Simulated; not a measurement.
## Run report: Sr₃BiN, single-point calculation

The run: single-point calculation of Sr₃BiN (Pm-3m, 5 atoms in the cell). Method and program: DFT PBE, scalar-relativistic, plane waves, PAW, no spin polarisation.

The structure derives from a Materials Project entry. Figures and captions count atoms from 1; the log counts them from 0 in places.

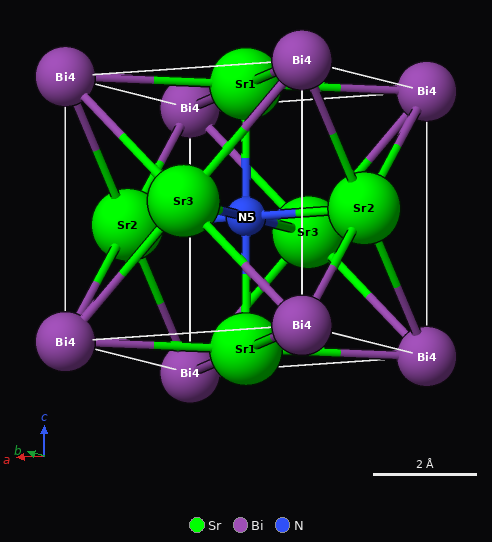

**Figure 1.** The structure as given in the input (ball-and-stick view of the cell of the calculation, seen at an oblique angle; atoms are numbered from 1 in the order of the input). An atom can appear more than once, as a periodic image.

The input:
```yaml
crystal:
  lattice:
    - [5.23493993, 0.0, 0.0]
    - [0.0, 5.23493993, 0.0]
    - [0.0, 0.0, 5.23493993]
  atoms:
    - { symbol: Sr, position: [0.5, 0.5, 0.0] }
    - { symbol: Sr, position: [0.0, 0.5, 0.5] }
    - { symbol: Sr, position: [0.5, 0.0, 0.5] }
    - { symbol: Bi, position: [0.0, 0.0, 0.0] }
    - { symbol: "N", position: [0.5, 0.5, 0.5] }
basis:
  ecutwfc: 420
  fft_grid_basis: typed
kpoints:
  mp_grid: { grid: [6, 6, 6] }
hamiltonian:
  xc: pbe
  pseudopotentials: { kind: paw }
scf:
  occupations: { method: gaussian, width: 0.05 }
output:
  forces: true
  stress: true
  eigenvalues: true
  bader: true
  write_density: true
  volumetric_format: npy
  elf: true
```

Launch command:
```bash
dft run input.yaml --threads 2 --pin off --max-ram 4096MiB --backend cpu --events-out ev --progress --plain --runs-dir out
```

The program's output:
```
Engine: dft, x86_64-unknown-linux-gnu
Pseudopotentials: kind: paw
Pseudopotential: Sr, paw, valence charge 10, recommended cutoff 420 eV (normal), Sr.paw
Pseudopotential: Bi, paw, valence charge 15, recommended cutoff 420 eV (normal), Bi.paw
Pseudopotential: N, paw, valence charge 5, recommended cutoff 420 eV (normal), N.paw
Functional definition: PBE
  parameter kappa = 0.804
  parameter beta = 0.06672455060314922
  exchange = pbe_x(kappa = kappa, mu = beta*pi^2/3)
  correlation = pbe_c(beta = beta)
Crystal: 5 atoms, lattice volume = 143.461 Å³
Basis set: ecut = 420 eV, 2801 PW (Γ), exchange–correlation on 72×72×72 points (8 copies of the dense FFT grid, shifted against one another)
Bands: 30, of which v1, the nominal top of the filled ones, is band 25 counted from 1 (24 counted from 0)
Symmetry: 48 space group operations
Space group: Pm-3m (ITA 221), of the structure as read, at distance tolerance 5.2e-5 Å
k-points: 20 of 216
Non-local potential: Sr, projectors of the file, l = 0: 3, l = 1: 2, l = 2: 2
Non-local potential: Bi, projectors of the file, l = 0: 2, l = 1: 2, l = 2: 2, l = 3: 2
Non-local potential: N, projectors of the file, l = 0: 2, l = 1: 2, l = 2: 1
PAW form: soft (Blöchl's): semilocal exchange-correlation on the pseudo side does not see the compensation charge
PAW one-centre angular grid: Sr, 110 points (default); XC on 64 Gauss nodes
PAW one-centre angular grid: Bi, 590 points (default); XC on 64 Gauss nodes
PAW one-centre angular grid: N, 110 points (default); XC on 64 Gauss nodes
Initial density: superposition of atomic densities (neutral atoms: chi_scale 0, normalization atom), corrected by the library's trained network
Initial wavefunctions: pseudopotential atomic-orbital guess
Functional: x = pbe(κ = 0.804, μ = 0.2195149727645171), c = pbe(β = 0.06672455060314922)
SCF iter   1: F=—  HF=-23417.576189 eV  |F-HF|=—  |Δ(HF+E_count)|=         —  Δρ=1.39e-3  dr2=7.36e-3  ethr=1.77e-3  ⟨swp⟩=9.8  Hψ=3219  notcnv=0
preconditioner: auto → Resta (q_TF=auto, 2.289 Å⁻¹)  ε∞=2.9  [insulator: Δε(μ)=0.284 eV  Ē_g=13.196 eV  σ=0.050 eV  W_gap=1.00  n_scr=26 (ndim 8)  ℏωp=18.1 eV  f_vac=0.000  D(μ)=0.00/eV (n_scr^D=0)  ε∞_Penn≈2.9]
SCF iter   2: F=—  HF=-23417.576479 eV  |F-HF|=—  |Δ(HF+E_count)|=   2.90e-4  Δρ=7.36e-4  dr2=1.70e-3  ethr=1.47e-5  ⟨swp⟩=3.0  Hψ=1464  notcnv=0  defer=5
SCF iter   3: F=—  HF=-23417.576423 eV  |F-HF|=—  |Δ(HF+E_count)|=   5.63e-5  Δρ=8.17e-4  dr2=1.34e-3  ethr=3.40e-6  ⟨swp⟩=2.1  Hψ=744  notcnv=0  defer=8
SCF iter   4: F=—  HF=-23417.576198 eV  |F-HF|=—  |Δ(HF+E_count)|=   2.26e-4  Δρ=1.40e-4  dr2=3.00e-5  ethr=2.67e-6  ⟨swp⟩=2.0  Hψ=737  notcnv=0  defer=8
SCF iter   5: F=—  HF=-23417.575992 eV  |F-HF|=—  |Δ(HF+E_count)|=   2.05e-4  Δρ=6.48e-5  dr2=6.17e-6  ethr=6.00e-8  ⟨swp⟩=2.0  Hψ=1021  notcnv=0  defer=8
SCF iter   6: F=—  HF=-23417.575995 eV  |F-HF|=—  |Δ(HF+E_count)|=   3.00e-6  Δρ=1.34e-5  dr2=2.92e-7  ethr=1.23e-8  ⟨swp⟩=2.0  Hψ=700  notcnv=0  defer=8
SCF iter   7: F=-23417.575995 eV  HF=-23417.575995 eV  |F-HF|=2.86e-9  |Δ(HF+E_count)|=   1.85e-7  Δρ=2.92e-6  dr2=1.14e-8  ethr=2.00e-10  ⟨swp⟩=10.7  Hψ=2929  notcnv=0
SCF 1 converged in 7 iterations: F = -23417.575995 eV  dr2 = 1.14e-8
  greatest PAW one-centre occupation: 0.987 electrons in one spin orbital (limit 2), on the Sr atom at site 0 (counted from 0), in its partial waves of l = 0
SCF converged after 7 iterations
Free energy (F): -23417.575995 eV
Harris-Foulkes:  -23417.575995 eV  (|F-HF|=2.86e-9)
Internal energy: -23417.575995 eV  (E = F + TS)
E sigma→0 (E₀):  -23417.575995 eV
Entropy (-TS):   -0.000000 eV (-0.000 meV/atom)
Fermi energy:    8.903707 eV
--- Per-component energies (eV) ---
  E_band       = -360.668424
  E_kinetic    = 1169.449560
  E_local      = -3668.909375  (includes V_loc(G=0)·N_el)
  E_nonlocal   = 1209.088656
  E_hartree    = 1032.439814
  E_xc         = -732.046456
  E_vxc        = -708.056193  (∫ρ·V_xc dr)
  E_paw        = -18874.591026  (= ΣΔE_a)
  E_vpaw       = -427.120909  (= ΣTr[D̂ρ^β])
  E_aug_tail   = -0.000351  (compensation charges beyond the density's cutoff)
  E_ewald      = -3553.006817
  E_smearing   = -0.000000  (= −TS)
  E_closure    = 0.000000  (closes the sum)
  Σ components = -23417.575995   (vs F -23417.575995, Δ=0.00e0)
--- Forces (eV/Å), atoms counted from 1 ---
  atom   1  Sr     0.00000000    -0.00000000     0.00000000
  atom   2  Sr     0.00000000     0.00000000     0.00000000
  atom   3  Sr     0.00000000    -0.00000000    -0.00000000
  atom   4  Bi    -0.00000000     0.00000000     0.00000000
  atom   5  N      0.00000000     0.00000000    -0.00000000
  max |Σ_I F_I| component: 2.97e-29 eV/Å
--- Stress (GPa, compression-positive) ---
        0.382343      -0.000000       0.000000
       -0.000000       0.382343       0.000000
        0.000000       0.000000       0.382343
  P = ⅓ Tr σ = 0.3823 GPa (3.823 kbar)
--- Band table (eV; the first three rows and the last of 20) ---
  k-point 0: bands = ["-26.3544", "-26.2592", "-26.2592", "-13.0716", "-13.0716", "-13.0716", "-13.0665", "-13.0665", "-8.6750", "-8.6750", "-8.6750", "-8.4227", "-8.4227", "-8.4227", "-8.0474", "-8.0474", "-8.0474", "-3.1055", "-1.4140", "7.8247", "7.8247", "7.8247", "8.7616", "8.7616", "8.7616", "9.0424", "9.0424", "9.1608", "10.1402", "10.1402"]
  k-point 1: bands = ["-26.3487", "-26.2648", "-26.2591", "-13.0721", "-13.0721", "-13.0716", "-13.0668", "-13.0660", "-8.6585", "-8.6547", "-8.6547", "-8.4295", "-8.4295", "-8.4255", "-8.1090", "-8.0611", "-8.0611", "-2.9942", "-1.3623", "7.0287", "7.7544", "7.7544", "8.0574", "8.5026", "8.5026", "9.2568", "9.3542", "10.2404", "10.4321", "10.6796"]
  k-point 2: bands = ["-26.3342", "-26.2791", "-26.2590", "-13.0732", "-13.0732", "-13.0716", "-13.0676", "-13.0651", "-8.6085", "-8.6038", "-8.6038", "-8.4526", "-8.4526", "-8.4310", "-8.2457", "-8.0892", "-8.0892", "-2.7672", "-1.2550", "6.1416", "7.3377", "7.6016", "7.6016", "8.2255", "8.2255", "9.8139", "9.9369", "10.5039", "11.6429", "11.7427"]
  k-point 19: bands = ["-26.2899", "-26.2899", "-26.2899", "-13.0718", "-13.0718", "-13.0718", "-13.0639", "-13.0639", "-8.9932", "-8.7182", "-8.7182", "-8.7182", "-8.2512", "-8.2512", "-8.2512", "-7.9268", "-7.9268", "-1.9034", "-1.2093", "6.4395", "6.4395", "6.4395", "7.1819", "7.1819", "7.1819", "10.6320", "10.6320", "10.6320", "11.6229", "12.1886"]
--- Bader charges: 5 sites ---
  site symbol  charge [e]  shift [e]
     0     Sr      1.2965     0.0000
     1     Sr      1.2965     0.0000
     2     Sr      1.2965     0.0000
     3     Bi     -1.9325     0.0000
     4      N     -1.9570     0.0001
  estimated error of the sums over rays = 6.1e-4 e
```

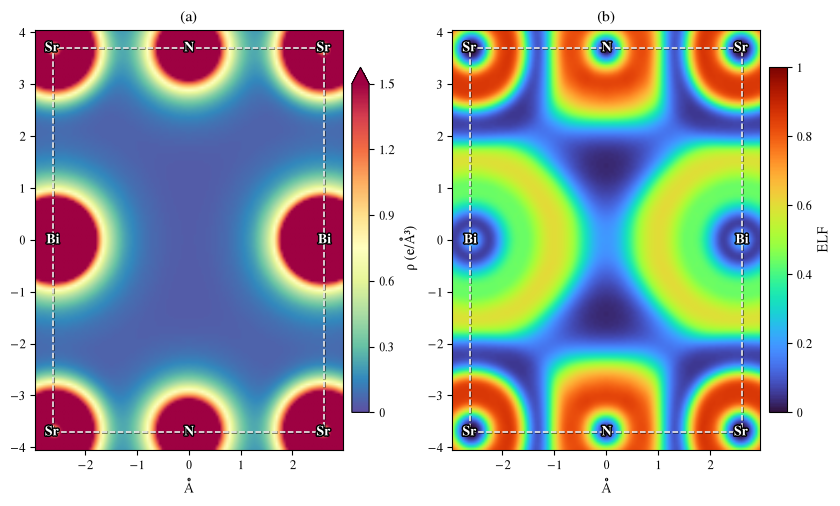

**Figure 2.** (a) valence electron density; (b) ELF on the (011̄) plane of the conventional cell. Atoms in the plane: Sr, Bi and N. Sr–N (2.62 Å): ρ is about 0.24 e/Å³ halfway; the ELF peaks at about 0.80 in the valence shell of N, 0.7 Å from its nucleus, and drops to about 0.10 between the two atoms (a largely ionic contact). Away from the nuclei the density in this plane falls to 0.04 e/Å³ at its lowest. The strong features right at Sr lie inside the PAW spheres (semicore, d or f shells) and say nothing about bonding. Core electrons are frozen (PAW), so the fields are smoothed inside the atomic spheres.

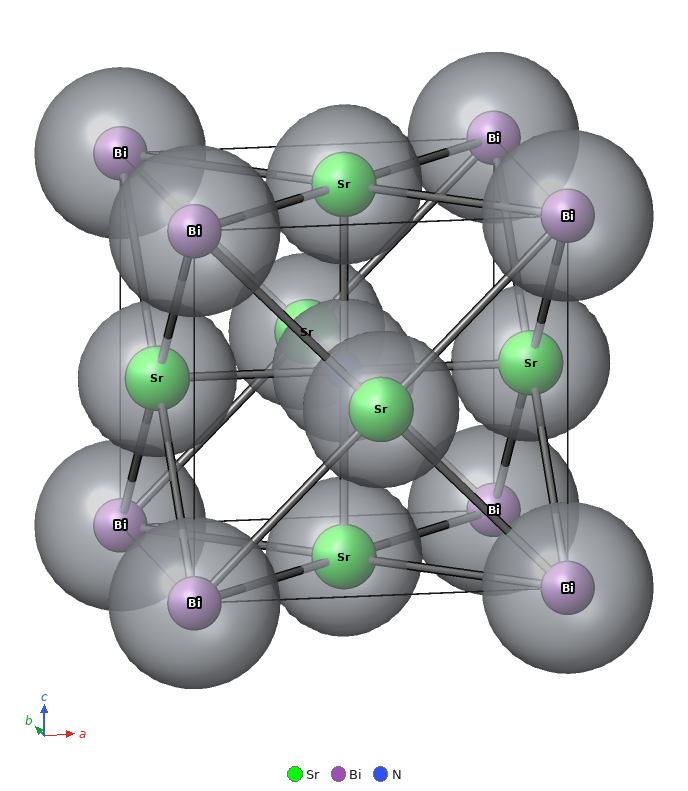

**Figure 3.** Isosurface of the valence charge density (pseudo) at 0.4 e/Å³ (grey), seen slightly off an axis. Sticks mark near contacts. The outline is the cell set on symmetry axes. At this value the density breaks into separate islands; it holds about 75 % of the electrons treated as valence (semicore included). It is pinched off along the Sr–N (2.62 Å) and Sr–Bi (3.70 Å) contacts. On the grid the lowest density along these lines, outside the cores, is 0.24 e/Å³ (Sr–N, 2.62 Å) and 0.08 e/Å³ (Sr–Bi, 3.70 Å).

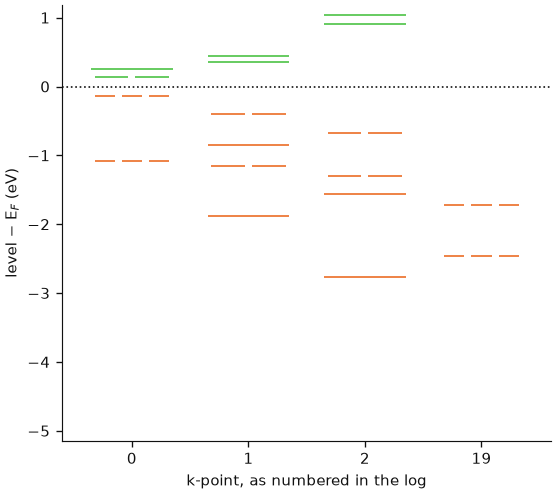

**Figure 4.** Kohn–Sham levels near the Fermi level (dotted) at the few k-points that the log prints; levels within 0.02 eV of each other stand side by side. Among these points the highest filled and lowest empty levels are 0.28 eV apart, which is the gap on the mesh.

Key numbers:

- outcome: converged
- space group (tolerance 0.01 Å): Pm-3m (221)
- electrons treated: 50
- free energy: −23417.5760 eV
- Fermi energy: 8.904 eV
- gap on the k-point mesh: 0.28 eV
- pressure: 0.38 GPa
- largest force (length of the vector): under 0.001 eV/Å
- hardware: 2 threads of Intel Xeon @ 2.50GHz (Skylake/Cascade Lake), 189 GiB of memory available, shared host
- wall time: 35 s (CPU time 67 s)
- peak memory: 0.45 GiB

Remarks:

Spin–orbit coupling is left out, which matters for Bi.
